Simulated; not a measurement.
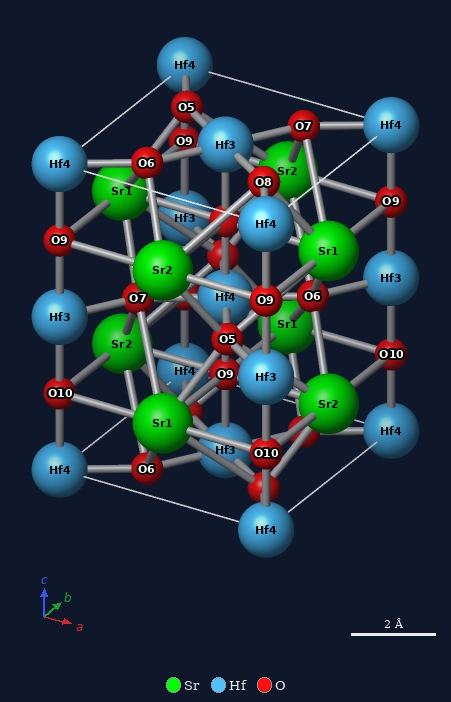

*The structure (ball-and-stick view of the cell 2 times as large as that of the calculation, set on its symmetry axes, seen at an oblique angle; atoms are numbered from 1 in the order of the input).*

Run report: SrHfO3, single-point calculation

- system: SrHfO3 (I4/mcm, 10 atoms in the cell)
- method: DFT PBE, scalar-relativistic, plane waves, PAW, no spin polarisation

The structure derives from a Materials Project entry. It belongs to a series of runs on one base structure; here: band edges sought over the zone. Figures and captions count atoms from 1; the log counts them from 0 in places.

## The input
```yaml
crystal:
  lattice:
    - [-2.8941737181, 2.8941737181, 4.174954716]
    - [2.8941737181, -2.8941737181, 4.174954716]
    - [2.8941737181, 2.8941737181, -4.174954716]
  atoms:
    - { symbol: Sr, position: [0.25, 0.75, 0.5] }
    - { symbol: Sr, position: [0.75, 0.25, 0.5] }
    - { symbol: Hf, position: [0.5, 0.5, 0.0] }
    - { symbol: Hf, position: [0.0, 0.0, 0.0] }
    - { symbol: O, position: [0.695252783, 0.195252783, 0.890505566] }
    - { symbol: O, position: [0.195252783, 0.304747217, 0.5] }
    - { symbol: O, position: [0.804747217, 0.695252783, 0.5] }
    - { symbol: O, position: [0.304747217, 0.804747217, 0.109494434] }
    - { symbol: O, position: [0.75, 0.75, 0.0] }
    - { symbol: O, position: [0.25, 0.25, 0.0] }
basis:
  ecutwfc: 420
  xc_grid: 2
kpoints:
  mp_grid: { grid: [6, 6, 6] }
  band_path: { path: [VBM, CBM], npoints: 2 }
hamiltonian:
  xc: pbe
scf:
  occupations: { method: gaussian, width: 0.02 }
output:
  forces: true
  stress: true
  eigenvalues: true
```

Run on 8 threads of Arm Neoverse V1, 24 GiB of memory available, shared host.

Launched with:
```bash
dft run input.yaml --threads 8 --pin off --max-ram 16384MiB --backend cpu --events-out ev --progress --plain --runs-dir out
```

## Log
```
Engine: dft, aarch64-unknown-linux-gnu
Pseudopotentials: kind: paw
Pseudopotential: Sr, paw, valence charge 10, recommended cutoff 420 eV (normal), Sr.paw
Pseudopotential: Hf, paw, valence charge 26, recommended cutoff 420 eV (normal), Hf.paw
Pseudopotential: O, paw, valence charge 6, recommended cutoff 420 eV (normal), O.paw
Functional definition: PBE
  parameter kappa = 0.804
  parameter beta = 0.06672455060314922
  exchange = pbe_x(kappa = kappa, mu = beta*pi^2/3)
  correlation = pbe_c(beta = beta)
Crystal: 10 atoms, lattice volume = 139.882 Å³
Basis set: ecut = 420 eV, 2733 PW (Γ), exchange–correlation on 80×80×80 points (8 copies of the dense FFT grid, shifted against one another)
Bands: 65, of which v1, the nominal top of the filled ones, is band 54 counted from 1 (53 counted from 0)
Symmetry: 16 space group operations
Space group: I4/mcm (ITA 140), of the structure as read, at distance tolerance 5.2e-5 Å
k-points: 30 of 216
Non-local potential: Sr, projectors of the file, l = 0: 3, l = 1: 2, l = 2: 2
Non-local potential: Hf, projectors of the file, l = 0: 3, l = 1: 2, l = 2: 2, l = 3: 3
Non-local potential: O, projectors of the file, l = 0: 2, l = 1: 2, l = 2: 1
PAW form: soft (Blöchl's): semilocal exchange-correlation on the pseudo side does not see the compensation charge
PAW one-centre angular grid: Sr, 110 points (default); XC on 64 Gauss nodes
PAW one-centre angular grid: Hf, 590 points (default); XC on 64 Gauss nodes
PAW one-centre angular grid: O, 110 points (default); XC on 64 Gauss nodes
Initial density: superposition of atomic densities (neutral atoms: chi_scale 0, normalization atom), corrected by the library's trained network
Initial wavefunctions: pseudopotential atomic-orbital guess
Functional: x = pbe(κ = 0.804, μ = 0.2195149727645171), c = pbe(β = 0.06672455060314922)
SCF iter   1: F=—  HF=-41954.194498 eV  |F-HF|=—  |Δ(HF+E_count)|=         —  Δρ=1.13e-3  dr2=1.16e-3  ethr=1.77e-3  ⟨swp⟩=8.8  Hψ=8387  notcnv=0  defer=9
preconditioner: auto → Resta (q_TF=auto, 2.613 Å⁻¹)  ε∞=4.4  [insulator: Δε(μ)=4.105 eV  Ē_g=16.978 eV  σ=0.020 eV  W_gap=1.00  n_scr=50 (ndim 8)  ℏωp=31.4 eV  f_vac=0.015  D(μ)=0.00/eV (n_scr^D=0)  ε∞_Penn≈4.4]
SCF iter   2: F=—  HF=-41954.205066 eV  |F-HF|=—  |Δ(HF+E_count)|=   1.06e-2  Δρ=8.57e-4  dr2=8.47e-4  ethr=1.08e-6  ⟨swp⟩=3.3  Hψ=5356  notcnv=0  defer=99
SCF iter   3: F=—  HF=-41954.205149 eV  |F-HF|=—  |Δ(HF+E_count)|=   8.28e-5  Δρ=3.37e-4  dr2=9.79e-5  ethr=7.84e-7  ⟨swp⟩=2.0  Hψ=3104  notcnv=0  defer=99
SCF iter   4: F=—  HF=-41954.205280 eV  |F-HF|=—  |Δ(HF+E_count)|=   1.31e-4  Δρ=1.62e-4  dr2=2.99e-5  ethr=9.06e-8  ⟨swp⟩=3.0  Hψ=3433  notcnv=0  defer=99
SCF iter   5: F=—  HF=-41954.205302 eV  |F-HF|=—  |Δ(HF+E_count)|=   2.27e-5  Δρ=4.22e-5  dr2=2.25e-6  ethr=2.77e-8  ⟨swp⟩=2.0  Hψ=3432  notcnv=0  defer=99
SCF iter   6: F=—  HF=-41954.205301 eV  |F-HF|=—  |Δ(HF+E_count)|=   1.82e-6  Δρ=1.84e-5  dr2=3.88e-7  ethr=2.08e-9  ⟨swp⟩=2.1  Hψ=3416  notcnv=0  defer=99
SCF iter   7: F=-41954.205301 eV  HF=-41954.205301 eV  |F-HF|=1.86e-9  |Δ(HF+E_count)|=   2.60e-7  Δρ=4.85e-6  dr2=3.11e-8  ethr=9.26e-11  ⟨swp⟩=11.6  Hψ=9152  notcnv=0
SCF 1 converged in 7 iterations: F = -41954.205301 eV  dr2 = 3.11e-8
  greatest PAW one-centre occupation: 0.999 electrons in one spin orbital (limit 2), on the Hf atom at site 3 (counted from 0), in its partial waves of l = 0
```

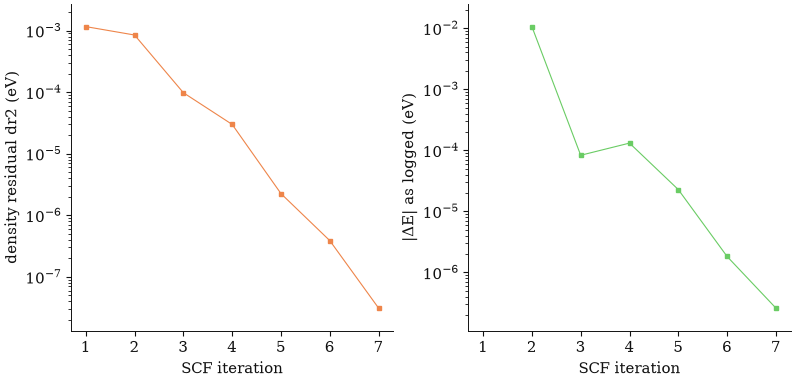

*Convergence of the self-consistent field: density residual dr2 and size of the energy change against the SCF iteration.*

The residual falls at every step.

```
NSCF: frozen V_eff on 30 k-points
NSCF: frozen V_eff on 30 k-points
NSCF: frozen V_eff on 30 k-points
NSCF: frozen V_eff on 23 k-points
NSCF: frozen V_eff on 6 k-points
NSCF: frozen V_eff on 13 k-points
NSCF: frozen V_eff on 6 k-points
NSCF: frozen V_eff on 9 k-points
NSCF: frozen V_eff on 3 k-points
NSCF: frozen V_eff on 6 k-points
NSCF: frozen V_eff on 3 k-points
NSCF: frozen V_eff on 3 k-points
SCF converged after 7 iterations
Free energy (F): -41954.205301 eV
Harris-Foulkes:  -41954.205301 eV  (|F-HF|=1.86e-9)
Internal energy: -41954.205301 eV  (E = F + TS)
E sigma→0 (E₀):  -41954.205301 eV
Fermi energy:    12.670115 eV
--- Per-component energies (eV) ---
  E_band       = -262.912527
  E_kinetic    = 2385.666923
  E_local      = -16302.435422  (includes V_loc(G=0)·N_el)
  E_nonlocal   = -1793.951085
  E_hartree    = 7161.309295
  E_xc         = -1393.251785
  E_vxc        = -1426.319257  (∫ρ·V_xc dr)
  E_paw        = -20193.046088  (= ΣΔE_a)
  E_vpaw       = 2551.490528  (= ΣTr[D̂ρ^β])
  E_aug_tail   = 0.014843  (compensation charges beyond the density's cutoff)
  E_ewald      = -11818.511982
  E_smearing   = -0.000000  (= −TS)
  E_closure    = -0.000000  (closes the sum)
  Σ components = -41954.205301   (vs F -41954.205301, Δ=0.00e0)
--- Forces (eV/Å), atoms counted from 1 ---
  atom   1  Sr    -0.00000000     0.00000000     0.00000000
  atom   2  Sr    -0.00000000     0.00000000     0.00000000
  atom   3  Hf     0.00000000    -0.00000000    -0.00000000
  atom   4  Hf     0.00000000     0.00000000     0.00000000
  atom   5  O      0.00003928     0.00003928    -0.00000000
  atom   6  O     -0.00003928     0.00003928     0.00000000
  atom   7  O      0.00003928    -0.00003928     0.00000000
  atom   8  O     -0.00003928    -0.00003928    -0.00000000
  atom   9  O      0.00000000     0.00000000     0.00000000
  atom  10  O      0.00000000     0.00000000     0.00000000
  max |Σ_I F_I| component: 2.14e-17 eV/Å
--- Stress (GPa, compression-positive) ---
        0.014510       0.000000       0.000000
        0.000000       0.014510      -0.000000
        0.000000      -0.000000       0.011750
  P = ⅓ Tr σ = 0.0136 GPa (0.136 kbar)
--- Band table (eV; the first three rows and the last of 30) ---
  k-point 0: bands = ["-49.1317", "-49.1297", "-21.9997", "-21.9688", "-18.0508", "-18.0245", "-18.0245", "-17.9329", "-17.8994", "-17.8994", "-6.0165", "-5.7181", "-5.4182", "-4.8289", "-4.8289", "-4.7729", "-4.2026", "-4.2026", "-3.9592", "-3.8212", "-3.8212", "-3.6306", "0.9951", "1.0020", "1.0020", "1.0272", "1.0299", "1.0304", "1.0315", "1.0315", "1.0462", "1.0463", "1.0463", "1.1151", "1.1165", "1.1165", "6.5189", "7.1224", "7.1324", "7.5510", "7.5828", "7.5828", "8.8643", "8.9121", "8.9121", "9.7410", "9.9347", "9.9347", "10.1279", "10.5042", "10.5444", "10.5444", "10.5777", "10.5777", "14.7285", "14.7285", "15.0707", "15.5334", "15.9709", "17.2934", "17.4333", "17.4333", "17.5418", "17.7286", "18.2775"]
  k-point 1: bands = ["-49.1315", "-49.1299", "-21.9974", "-21.9712", "-18.0523", "-18.0261", "-17.9917", "-17.9327", "-17.9317", "-17.8982", "-6.0406", "-5.6406", "-5.3704", "-5.0180", "-4.9178", "-4.8780", "-4.1496", "-4.0329", "-3.9541", "-3.8550", "-3.7675", "-3.5169", "0.9958", "1.0026", "1.0195", "1.0280", "1.0296", "1.0312", "1.0323", "1.0335", "1.0441", "1.0441", "1.0464", "1.0816", "1.1148", "1.1160", "6.5803", "7.1050", "7.3966", "7.6632", "7.7296", "7.7347", "8.4578", "8.8294", "8.9022", "9.4853", "9.5171", "9.7672", "9.9499", "10.3457", "10.3493", "10.4120", "10.4510", "10.5923", "14.8042", "15.2255", "15.5483", "16.0994", "16.3442", "17.2773", "17.3915", "17.6045", "17.8136", "18.2351", "18.2609"]
  k-point 2: bands = ["-49.1312", "-49.1303", "-21.9929", "-21.9760", "-18.0552", "-18.0294", "-17.9980", "-17.9294", "-17.9249", "-17.8958", "-6.1549", "-5.4954", "-5.3995", "-5.2734", "-5.1040", "-4.8477", "-4.0409", "-3.9438", "-3.8892", "-3.7968", "-3.6506", "-3.3291", "0.9970", "1.0035", "1.0277", "1.0291", "1.0293", "1.0293", "1.0368", "1.0397", "1.0398", "1.0400", "1.0476", "1.0667", "1.1144", "1.1154", "6.5623", "7.0360", "7.0661", "7.3676", "8.1186", "8.3186", "8.7043", "8.7737", "8.9898", "9.1211", "9.1482", "9.2186", "9.4020", "9.8544", "10.1102", "10.3138", "10.3437", "10.6117", "14.9807", "16.2010", "16.3688", "16.8232", "17.1442", "17.2419", "17.6126", "17.9605", "18.2441", "18.4156", "18.4647"]
  k-point 29: bands = ["-49.1312", "-49.1302", "-21.9907", "-21.9785", "-18.0562", "-18.0297", "-18.0297", "-17.9238", "-17.8953", "-17.8953", "-6.3075", "-5.6561", "-5.3343", "-5.1046", "-5.1046", "-4.7943", "-4.0179", "-4.0179", "-3.9068", "-3.6370", "-3.6370", "-3.3252", "1.0030", "1.0050", "1.0050", "1.0288", "1.0292", "1.0301", "1.0354", "1.0354", "1.0420", "1.0420", "1.0465", "1.0977", "1.1166", "1.1166", "6.7485", "6.8141", "6.9001", "7.1414", "8.4057", "8.4057", "8.7409", "8.8345", "8.8345", "8.9170", "8.9170", "9.4536", "9.5868", "9.5868", "9.7553", "10.4624", "10.5061", "10.5061", "15.4324", "16.5154", "16.5154", "17.0766", "17.1284", "17.2344", "17.5795", "17.5795", "17.7751", "18.3820", "18.4949"]
```

## Key numbers

```csv
quantity,value
outcome,converged
space group (tolerance 0.01 Å),I4/mcm (140)
electrons treated,108
free energy,−41954.2053 eV
Fermi energy,12.670 eV
gap on the k-point mesh,4.12 eV
gap on the band path,4.12 eV
pressure,0.01 GPa
largest force (length of the vector),under 0.001 eV/Å
wall time,11 s (CPU time 74 s)
peak memory,0.79 GiB
```

## Remarks

Spin–orbit coupling is left out, which matters for Hf.
